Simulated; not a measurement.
# VOF (charge +0.1): single-point calculation

- system: VOF (P2₁/m, 6 atoms in the cell, total charge +0.1)
- method: DFT r2SCAN, scalar-relativistic, plane waves, PAW, spin-polarised

The structure derives from a Materials Project entry. Figures and captions count atoms from 1; the log counts them from 0 in places.

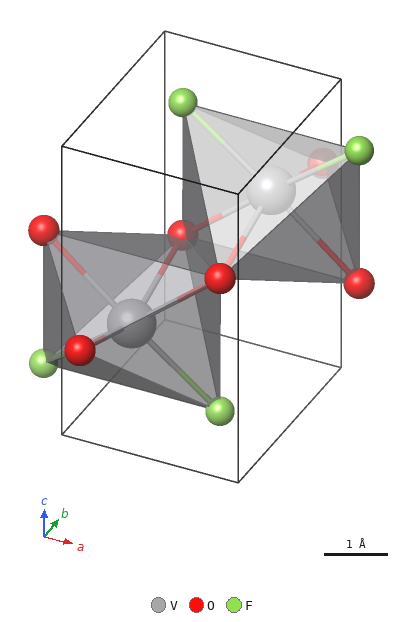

Fig. 1: The input geometry (polyhedral view of the cell of the calculation, seen at an oblique angle; polyhedra are completed across the faces of the cell). An atom can appear more than once, as a periodic image.

**The input**
```yaml
crystal:
  lattice:
    - [3.1570230321, 0.0, 0.0]
    - [0.0, 3.7665046789, 0.0]
    - [-0.0272011081, 0.0, 5.5485935467]
  atoms:
    - { symbol: V, position: [0.75021525, 0.75, 0.67261646], spin: 1.56 }
    - { symbol: V, position: [0.24978475, 0.25, 0.32738354], spin: 1.56 }
    - { symbol: O, position: [0.24825824, 0.75, 0.43310333] }
    - { symbol: O, position: [0.75174176, 0.25, 0.56689666] }
    - { symbol: F, position: [0.24916504, 0.75, 0.89328447], spin: 0.02 }
    - { symbol: F, position: [0.75083496, 0.25, 0.10671553], spin: 0.02 }
magnetization:
  spin_polarized: true
total_charge: 0.1
basis:
  ecutwfc: 500
  fft_grid_basis: typed
kpoints:
  mp_grid: { grid: [8, 8, 6] }
hamiltonian:
  xc: r2scan
  pseudopotentials: { kind: paw }
scf:
  occupations: { method: gaussian, width: 0.05 }
output:
  forces: true
  stress: true
  eigenvalues: true
  bader: true
  write_density: true
  volumetric_format: npy
  populations: true
```

Run on 2 threads of Arm Neoverse N1, 98 GiB of memory available, shared host.

Run as:
```bash
dft run input.yaml --threads 2 --pin off --max-ram 4096MiB --backend cpu --events-out ev --progress --plain --runs-dir out
```

**Log**
```
Engine: dft, aarch64-unknown-linux-gnu
Pseudopotentials: kind: paw
Pseudopotential: V, paw, valence charge 13, recommended cutoff 500 eV (meta_gga), V.paw
Pseudopotential: O, paw, valence charge 6, recommended cutoff 500 eV (meta_gga), O.paw
Pseudopotential: F, paw, valence charge 7, recommended cutoff 500 eV (meta_gga), F.paw
Functional definition: r2SCAN
  parameter k0 = 0.174
  parameter k1 = 0.065
  parameter a1 = 4.9479
  exchange = r2scan_x(k0 = k0, k1 = k1, a1 = a1)
  correlation = r2scan_c
Crystal: 6 atoms, lattice volume = 65.978 Å³
Basis set: ecut = 500 eV, 1669 PW (Γ), exchange–correlation on 96×120×180 points (64 copies of the dense FFT grid, shifted against one another)
Bands: 34, of which v1, the nominal top of the filled ones, is band 26 counted from 1 (25 counted from 0)
Symmetry: 4 space group operations
Space group: P21/m (ITA 11), of the structure as read, at distance tolerance 4.0e-5 Å
Magnetic group: BNS 11.50 (UNI 57), of the structure as read, at distance tolerance 4.0e-5 Å
k-points: 130 of 384
Non-local potential: V, projectors of the file, l = 0: 3, l = 1: 2, l = 2: 3, l = 3: 1
Non-local potential: O, projectors of the file, l = 0: 2, l = 1: 2, l = 2: 1
Non-local potential: F, projectors of the file, l = 0: 2, l = 1: 2, l = 2: 1
PAW form: soft (Blöchl's): semilocal exchange-correlation on the pseudo side does not see the compensation charge
PAW frozen core: V, regenerated for the run's functional (the file was generated under x = pbe(κ = 0.804, μ = 0.2195149727645171), c = pbe(β = 0.06672455060314922))
PAW frozen core: O, regenerated for the run's functional (the file was generated under x = pbe(κ = 0.804, μ = 0.2195149727645171), c = pbe(β = 0.06672455060314922))
PAW frozen core: F, regenerated for the run's functional (the file was generated under x = pbe(κ = 0.804, μ = 0.2195149727645171), c = pbe(β = 0.06672455060314922))
PAW one-centre angular grid: V, 590 points (default); XC on 160 Gauss nodes
PAW one-centre angular grid: O, 302 points (default); XC on 160 Gauss nodes
PAW one-centre angular grid: F, 302 points (default); XC on 160 Gauss nodes
Initial density: superposition of atomic densities (chi_scale 0.1, normalization cell, long waves kept (reshape's long-wave potential 0.49 eV rms))
Starting moments: Σ|m| = 3.16 μB on 4 of 6 sites
Initial wavefunctions: pseudopotential atomic-orbital guess
Functional: x = r2scan, c = r2scan; τ floored in thin density (d = 2e-4 eV/Å³)
SCF iter   1: F=—  HF=-8606.236920 eV  |F-HF|=—  |Δ(HF+E_count)|=         —  Δρ=1.50e-1 (↑1.50e-1 ↓1.05e-1)  dr2=5.67e1  dr2_τ=4.60e-1  dr2_m=1.09e0  M=3.875 μB ∫|m|=4.226 μB  β_m=1.00  ethr=3.10e-3  ⟨swp⟩=6.2  Hψ=36250  notcnv=0
Mixer restart at iter 1: flushing history
preconditioner: auto → Kerker (q_TF=auto, 2.621 Å⁻¹)  [metal: Δε(μ)=0.001 eV  Ē_g=10.281 eV  σ=0.050 eV  W_gap=0.01  n_scr=20 (ndim 8)  ℏωp=27.4 eV  f_vac=0.011  D(μ)=4.03/eV (n_scr^D=36)]
spin=Collinear: Kerker preconditioning applied to the charge; magnetization (m = ρ↑ − ρ↓) channel mixes plain (no charge-response kernel on spin).
SCF iter   2: F=—  HF=-8600.828717 eV  |F-HF|=—  |Δ(HF+E_count)|=    5.41e0  Δρ=6.41e-2 (↑6.41e-2 ↓5.73e-2)  dr2=2.35e1  dr2_τ=9.05e-2  dr2_m=4.50e-2  M=3.900 μB ∫|m|=4.374 μB  β_m=1.00  ethr=3.10e-3  ⟨swp⟩=3.1  Hψ=20779  notcnv=0  defer=590  κ⁻¹=1.0e0(r=1)
SCF iter   3: F=—  HF=-8596.742542 eV  |F-HF|=—  |Δ(HF+E_count)|=    4.09e0  Δρ=3.87e-2 (↑3.87e-2 ↓3.43e-2)  dr2=6.24e0  dr2_τ=4.27e-2  dr2_m=8.15e-2  M=3.900 μB ∫|m|=4.191 μB  β_m=1.00  ethr=3.10e-3  ⟨swp⟩=3.3  Hψ=20581  notcnv=0  defer=552  κ⁻¹=4.1e-2(r=2)
SCF iter   4: F=—  HF=-8597.357758 eV  |F-HF|=—  |Δ(HF+E_count)|=   6.15e-1  Δρ=2.65e-2 (↑2.65e-2 ↓2.50e-2)  dr2=3.03e0  dr2_τ=2.34e-2  dr2_m=7.26e-3  M=3.900 μB ∫|m|=4.032 μB  β_m=1.00  ethr=3.10e-3  ⟨swp⟩=2.2  Hψ=16696  notcnv=0  defer=582  κ⁻¹=1.8e-2(r=3)
SCF iter   5: F=—  HF=-8598.025185 eV  |F-HF|=—  |Δ(HF+E_count)|=   6.67e-1  Δρ=1.56e-2 (↑1.31e-2 ↓1.56e-2)  dr2=7.40e-1  dr2_τ=8.50e-3  dr2_m=2.86e-2  M=3.900 μB ∫|m|=4.021 μB  β_m=1.00  ethr=3.10e-3  ⟨swp⟩=2.3  Hψ=15831  notcnv=0  defer=591  κ⁻¹=4.5e-3(r=4)
SCF iter   6: F=—  HF=-8598.008217 eV  |F-HF|=—  |Δ(HF+E_count)|=   1.70e-2  Δρ=1.11e-2 (↑1.11e-2 ↓1.10e-2)  dr2=2.82e-1  dr2_τ=5.14e-3  dr2_m=4.10e-4  M=3.900 μB ∫|m|=4.011 μB  β_m=1.00  ethr=1.43e-3  ⟨swp⟩=3.0  Hψ=15212  notcnv=0  defer=599  κ⁻¹=2.0e-3(r=5)
SCF iter   7: F=—  HF=-8597.991076 eV  |F-HF|=—  |Δ(HF+E_count)|=         —  Δρ=6.94e-3 (↑6.24e-3 ↓6.94e-3)  dr2=7.66e-2  dr2_τ=1.79e-3  dr2_m=1.11e-3  M=3.900 μB ∫|m|=3.996 μB  β_m=1.00  ethr=5.44e-4  ⟨swp⟩=2.2  Hψ=12297  notcnv=0  defer=612
Mixer restart at iter 7: flushing history
SCF iter   8: F=—  HF=-8598.029478 eV  |F-HF|=—  |Δ(HF+E_count)|=   3.84e-2  Δρ=5.05e-3 (↑4.87e-3 ↓5.05e-3)  dr2=5.25e-2  dr2_τ=9.66e-4  dr2_m=2.96e-5  M=3.900 μB ∫|m|=3.994 μB  β_m=1.00  ethr=1.48e-4  ⟨swp⟩=2.0  Hψ=10882  notcnv=0  defer=610  κ⁻¹=1.0e0(r=1)
SCF iter   9: F=—  HF=-8598.075225 eV  |F-HF|=—  |Δ(HF+E_count)|=   4.57e-2  Δρ=1.82e-3 (↑1.82e-3 ↓1.67e-3)  dr2=1.94e-2  dr2_τ=1.03e-4  dr2_m=7.96e-5  M=3.900 μB ∫|m|=3.994 μB  β_m=1.00  ethr=1.01e-4  ⟨swp⟩=3.0  Hψ=17069  notcnv=0  defer=610  κ⁻¹=2.2e-2(r=2)
SCF iter  10: F=—  HF=-8598.078554 eV  |F-HF|=—  |Δ(HF+E_count)|=   3.33e-3  Δρ=1.19e-3 (↑1.16e-3 ↓1.19e-3)  dr2=1.36e-2  dr2_τ=2.95e-5  dr2_m=6.45e-6  M=3.900 μB ∫|m|=3.995 μB  β_m=1.00  ethr=3.73e-5  ⟨swp⟩=2.0  Hψ=10457  notcnv=0  defer=610  κ⁻¹=6.6e-3(r=3)
SCF iter  11: F=—  HF=-8598.073712 eV  |F-HF|=—  |Δ(HF+E_count)|=   4.84e-3  Δρ=1.01e-3 (↑1.01e-3 ↓8.32e-4)  dr2=2.14e-3  dr2_τ=4.51e-5  dr2_m=7.91e-5  M=3.900 μB ∫|m|=3.997 μB  β_m=1.00  ethr=2.63e-5  ⟨swp⟩=2.1  Hψ=14006  notcnv=0  defer=610  κ⁻¹=1.5e-3(r=4)
SCF iter  12: F=—  HF=-8598.074484 eV  |F-HF|=—  |Δ(HF+E_count)|=   7.72e-4  Δρ=7.55e-4 (↑7.07e-4 ↓7.55e-4)  dr2=1.21e-3  dr2_τ=2.63e-5  dr2_m=2.03e-6  M=3.900 μB ∫|m|=3.996 μB  β_m=1.00  ethr=4.13e-6  ⟨swp⟩=2.0  Hψ=12258  notcnv=0  defer=610  κ⁻¹=9.1e-4(r=5)
SCF iter  13: F=—  HF=-8598.075534 eV  |F-HF|=—  |Δ(HF+E_count)|=   1.05e-3  Δρ=3.27e-4 (↑2.58e-4 ↓3.27e-4)  dr2=1.97e-4  dr2_τ=3.18e-6  dr2_m=8.84e-6  M=3.900 μB ∫|m|=3.995 μB  β_m=1.00  ethr=2.33e-6  ⟨swp⟩=2.0  Hψ=13962  notcnv=0  defer=610  κ⁻¹=8.1e-4(r=6)
SCF iter  14: F=—  HF=-8598.075551 eV  |F-HF|=—  |Δ(HF+E_count)|=   1.70e-5  Δρ=1.82e-4 (↑1.82e-4 ↓1.69e-4)  dr2=3.35e-5  dr2_τ=1.44e-6  dr2_m=3.25e-7  M=3.900 μB ∫|m|=3.995 μB  β_m=1.00  ethr=3.80e-7  ⟨swp⟩=2.0  Hψ=13109  notcnv=0  defer=610  κ⁻¹=2.7e-4(r=7)
SCF iter  15: F=—  HF=-8598.075638 eV  |F-HF|=—  |Δ(HF+E_count)|=   8.68e-5  Δρ=9.10e-5 (↑8.28e-5 ↓9.10e-5)  dr2=1.04e-5  dr2_τ=3.39e-7  dr2_m=6.91e-8  M=3.900 μB ∫|m|=3.996 μB  β_m=1.00  ethr=6.45e-8  ⟨swp⟩=2.9  Hψ=15609  notcnv=0  defer=610  κ⁻¹=8.3e-5(r=8)
SCF iter  16: F=—  HF=-8598.075649 eV  |F-HF|=—  |Δ(HF+E_count)|=   1.10e-5  Δρ=3.83e-5 (↑3.83e-5 ↓3.59e-5)  dr2=1.66e-6  dr2_τ=6.68e-8  dr2_m=4.30e-8  M=3.900 μB ∫|m|=3.996 μB  β_m=1.00  ethr=2.00e-8  ⟨swp⟩=2.0  Hψ=14423  notcnv=0  defer=610  κ⁻¹=1.4e-5(r=8)
SCF iter  17: F=—  HF=-8598.075650 eV  |F-HF|=—  |Δ(HF+E_count)|=   1.44e-6  Δρ=1.94e-5 (↑1.82e-5 ↓1.94e-5)  dr2=4.29e-7  dr2_τ=1.42e-8  dr2_m=3.40e-9  M=3.900 μB ∫|m|=3.996 μB  β_m=1.00  ethr=3.19e-9  ⟨swp⟩=2.9  Hψ=15936  notcnv=0  defer=610  κ⁻¹=6.9e-6(r=8)
SCF iter  18: F=—  HF=-8598.075651 eV  |F-HF|=—  |Δ(HF+E_count)|=   6.07e-7  Δρ=8.48e-6 (↑8.37e-6 ↓8.48e-6)  dr2=8.88e-8  dr2_τ=2.63e-9  dr2_m=1.26e-9  M=3.900 μB ∫|m|=3.996 μB  β_m=1.00  ethr=8.26e-10  ⟨swp⟩=2.2  Hψ=13713  notcnv=0  defer=610  κ⁻¹=2.9e-6(r=8)
SCF iter  19: F=-8598.075651 eV  HF=-8598.075651 eV  |F-HF|=1.72e-8  |Δ(HF+E_count)|=   1.37e-7  Δρ=4.80e-6 (↑4.80e-6 ↓3.66e-6)  dr2=2.01e-8  dr2_τ=5.94e-10  dr2_m=5.40e-10  M=3.900 μB ∫|m|=3.996 μB  ethr=1.71e-10  ⟨swp⟩=7.6  Hψ=39130  notcnv=0
SCF 1 converged in 19 iterations: F = -8598.075651 eV  dr2 = 2.01e-8
  greatest PAW one-centre occupation: 1.003 electrons in one spin orbital (limit 2), on the V atom at site 1 (counted from 0), in its partial waves of l = 1
```

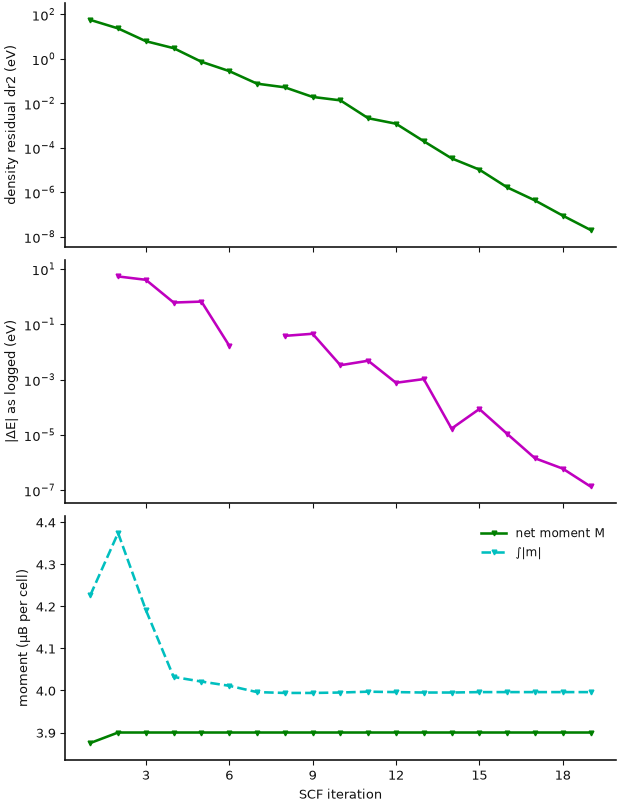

Fig. 2: Convergence of the self-consistent field: density residual dr2, size of the energy change and magnetic moment against the SCF iteration. The residual falls at every step. The net moment stays at 3.9 μB per cell.

```
this state was not tested for a lower state beside it, because the mixer in use, unlike msr1, does not test its closes by its own steps (another_mixer; see scf.mixing.algorithm and scf.lower_state_search)
SCF converged after 19 iterations
Magnetization: 3.9000 μB (27.9000 up, 24.0000 down)
Absolute magnetization: 3.9969 μB (∫|ρ↑−ρ↓|, with the PAW one-centre terms)
Spin contamination: 0.0159 ħ² per cell (⟨S²⟩ above its minimum at these occupations)
Per-site moments (μB) at R_I (Å): [(1.529025817668709, 0.8136601611841098), (1.5290258176687088, 0.8136601611841097), (-0.006372206530577707, 0.8136601611841097), (-0.006372206530577642, 0.8136601611841098), (0.0201867758333138, 0.8210218174024575), (0.020186775833313884, 0.8210218174024575)]
Free energy (F): -8598.075651 eV
Harris-Foulkes:  -8598.075651 eV  (|F-HF|=1.72e-8)
Internal energy: -8598.074020 eV  (E = F + TS)
E sigma→0 (E₀):  -8598.074835 eV
Entropy (-TS):   -0.001631 eV (-0.272 meV/atom)
Fermi energy:    9.351092 eV
--- Per-component energies (eV) ---
  E_band       = -577.379513
  E_kinetic    = 1434.448787
  E_local      = -4375.534502  (includes V_loc(G=0)·N_el)
  E_nonlocal   = 151.858624
  E_hartree    = 1792.845185
  E_xc         = -556.276700
  E_vxc        = -807.538040  (∫ρ·V_xc dr)
  E_paw        = -2969.712916  (= ΣΔE_a)
  E_vpaw       = -620.716540  (= ΣTr[D̂ρ^β])
  E_aug_tail   = 0.004513  (compensation charges beyond the density's cutoff)
  E_vtau       = 54.407620  (kinetic-family band-sum trace: ∫τ·v_τ [+ j·A + Jᵃ·Aᵃ] dr)
  E_ewald      = -4075.048784
  E_core_change = -0.658227  (= ΣΔE_core)
  E_smearing   = -0.001631  (= −TS)
  E_closure    = 0.000000  (closes the sum)
  E_deformation_potential = 1.697935  (in the stress; not in F)
  Σ components = -8598.075651   (vs F -8598.075651, Δ=0.00e0)
--- Forces (eV/Å), atoms counted from 1 ---
  atom   1  V      0.00537751    -0.00000000     0.02132693
  atom   2  V     -0.00537751     0.00000000    -0.02132693
  atom   3  O      0.02805873     0.00000000    -0.03335163
  atom   4  O     -0.02805873    -0.00000000     0.03335163
  atom   5  F      0.01879107    -0.00000000    -0.19669658
  atom   6  F     -0.01879107     0.00000000     0.19669658
  max |Σ_I F_I| component: 2.78e-17 eV/Å
--- Stress (GPa, compression-positive) ---
       -1.710067       0.000000       0.160329
        0.000000      -2.187531      -0.000000
        0.160652      -0.000000      -1.298269
  P = ⅓ Tr σ = -1.7320 GPa (-17.320 kbar)
--- Band table (eV; the first three rows and the last of 260) ---
  k-point 0 ↑: bands = ["-58.7607", "-58.7392", "-31.6395", "-31.5765", "-31.5384", "-31.5001", "-31.4283", "-31.3814", "-16.3839", "-15.8918", "-11.5456", "-10.3020", "1.8674", "2.1850", "2.4124", "2.4577", "3.1892", "3.2089", "4.0239", "4.5288", "4.9332", "5.3498", "6.1610", "6.2198", "8.0023", "8.5053", "8.6501", "8.6909", "10.6952", "11.3907", "11.5830", "12.5056", "12.6944", "12.9630"]
  k-point 1 ↑: bands = ["-58.7607", "-58.7392", "-31.6385", "-31.5764", "-31.5394", "-31.5002", "-31.4282", "-31.3815", "-16.3768", "-15.8970", "-11.5509", "-10.3049", "1.9145", "2.3392", "2.4119", "2.4782", "3.1122", "3.2035", "4.0928", "4.5359", "4.7949", "5.1690", "6.1607", "6.2172", "8.0046", "8.3986", "8.6474", "8.7947", "10.7292", "11.3529", "11.6147", "12.5656", "12.6784", "12.9573"]
  k-point 2 ↑: bands = ["-58.7606", "-58.7393", "-31.6367", "-31.5762", "-31.5414", "-31.5004", "-31.4281", "-31.3817", "-16.3621", "-15.9078", "-11.5614", "-10.3105", "2.0440", "2.4109", "2.5313", "2.6943", "2.9665", "3.1928", "4.2102", "4.5084", "4.5499", "4.7412", "6.1601", "6.2113", "8.0093", "8.3028", "8.6421", "8.8915", "10.8137", "11.2611", "11.6886", "12.6407", "12.6468", "12.9452"]
  k-point 129 ↓: bands = ["-56.5035", "-56.5035", "-29.5992", "-29.5992", "-29.3546", "-29.3546", "-28.8712", "-28.8712", "-15.9516", "-15.9516", "-10.4712", "-10.4712", "2.1400", "2.1400", "2.4018", "2.4018", "3.5446", "3.5446", "4.1601", "4.1601", "4.7956", "4.7956", "5.3267", "5.3267", "10.9884", "10.9884", "12.5595", "12.5595", "12.9464", "12.9464", "13.1377", "13.1377", "13.9817", "13.9817"]
--- Löwdin populations: 6 sites ---
  site symbol       q [e]    m [muB]
     0      V     11.5335     1.9304
     1      V     11.5335     1.9304
     2      O      6.7972    -0.0132
     3      O      6.7972    -0.0132
     4      F      7.5328     0.0193
     5      F      7.5328     0.0193
  spilling = 0.003331 (of n_electrons = 51.900000)
--- Bader charges: 6 sites ---
  site symbol  charge [e]  shift [e]    m [muB]
     0      V      2.0206     0.0002     1.8360
     1      V      2.0206     0.0002     1.8360
     2      O     -1.2279     0.0003     0.0565
     3      O     -1.2279     0.0003     0.0565
     4      F     -0.7428     0.0000     0.0575
     5      F     -0.7428     0.0000     0.0575
  estimated error of the sums over rays = 2.6e-4 e
```

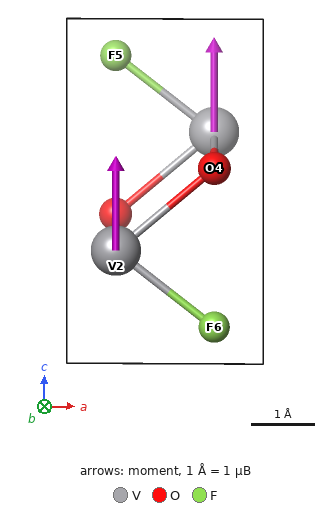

Fig. 3: Magnetic moments of the sites as pink arrows (ball-and-stick view of the cell of the calculation, along the b axis; atoms are numbered from 1 in the order of the input); small moments hardly show. The run is collinear, so the axis drawn is arbitrary. Site moments: V1, V2 (1.53 μB). They are counted near the atoms and needn't add up to the moment of the cell.

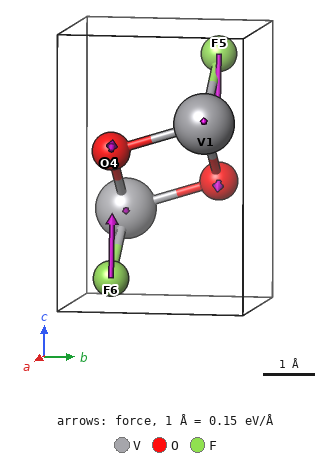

Fig. 4: Forces on the atoms as pink arrows (ball-and-stick view of the cell of the calculation, seen slightly off an axis; atoms are numbered from 1 in the order of the input). The largest act on F5, F6 (0.20 eV/Å). The geometry is not a stationary point of this energy.

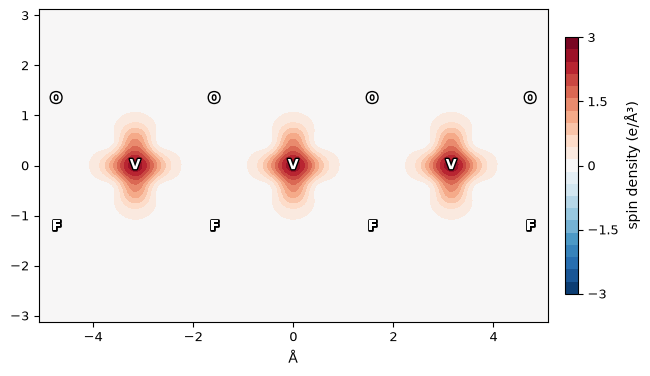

Fig. 5: Magnetisation density (up minus down) on the (010) plane of the conventional cell. The section cuts through V, O and F sites. The cell of the calculation (6 atoms) carries 3.9 μB net. The fields are those of the smooth PAW valence density.

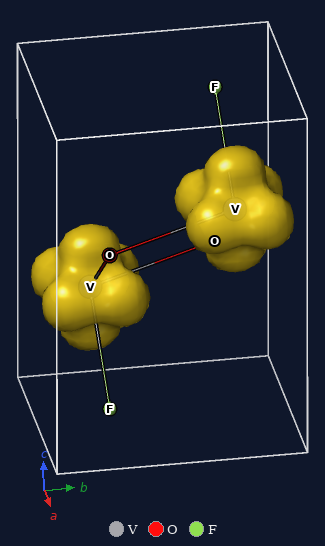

Fig. 6: Isosurfaces of the spin density at +0.2 (yellow) and −0.2 e/Å³ (cyan), seen at an oblique angle. Sticks mark near contacts. The outline is the cell set on symmetry axes. The cell of the calculation (6 atoms) carries 3.9 μB net. Only one sign reaches the isovalue.

**Results in brief**

| quantity | value |
| --- | --- |
| outcome | converged |
| space group (tolerance 0.01 Å) | P2₁/m (11) |
| electrons treated | 51.900 |
| free energy | −8598.0757 eV |
| Fermi energy | 9.351 eV |
| gap on the k-point mesh | none (metallic) |
| net moment of the cell | 3.90 μB |
| integrated absolute moment | 4.00 μB |
| pressure | −1.73 GPa |
| largest force (length of the vector) | 0.198 eV/Å |
| wall time | 3.3 min (CPU time 6.5 min) |
| peak memory | 0.87 GiB |

**Remarks**

The program warns: the state was not tested for a lower one. The cell is charged and computed with a neutralising background, so its energy and pressure depend on the cell and aren't those of a real crystal.
